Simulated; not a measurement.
# Mg: phonon dispersion

Mg in the cubic space group Fm3̄m, a = 4.493 Å. The phonons were computed with PBEsol by density-functional perturbation theory on 4 × 4 × 4 wavevectors (a plane-wave cutoff of 420 eV and 16 × 16 × 16 k-points), at the computed lattice constants.

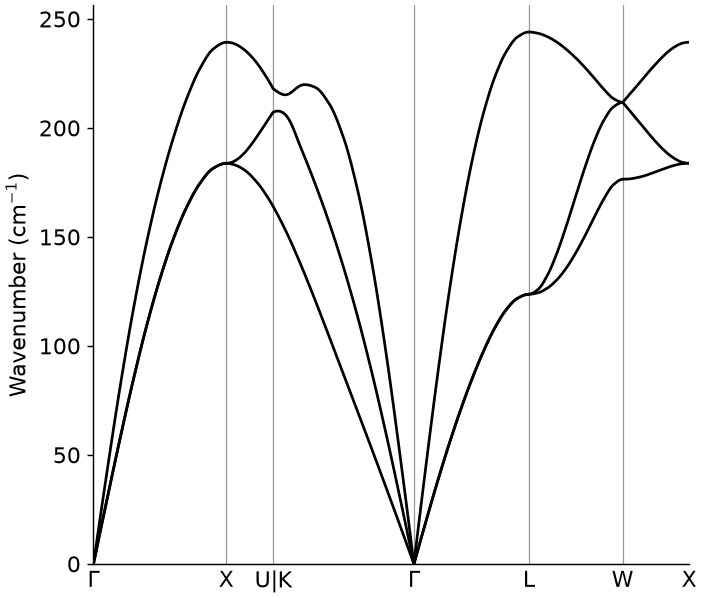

**Which of the acoustic branches coincide along a line from Γ?** Along Γ–X, for example, the two lowest branches coincide: they are the transverse acoustic pair, which reaches 184 cm⁻¹ at X.

**How many atoms does the primitive cell hold, judging by the number of branches?** One: there are 3 branches, three for each atom.

**What is the highest frequency on the path, in cm⁻¹ and in meV?** 244 cm⁻¹, which is 30.3 meV.

**What do the slopes of the acoustic branches at Γ tell?** The slopes of the acoustic branches next to Γ give speeds of sound towards X of 3.9 km/s for the two transverse waves and 5.6 km/s for the longitudinal one.

This is not the usual form of Mg, which has the space group P6₃/mmc.

The run (DFPT phonons, PBEsol, Mg, 1 atom, k-mesh 16×16×16, cutoff 420 eV, q-mesh 4×4×4) took 58 s on 4 threads of Arm Neoverse V2, shared host.
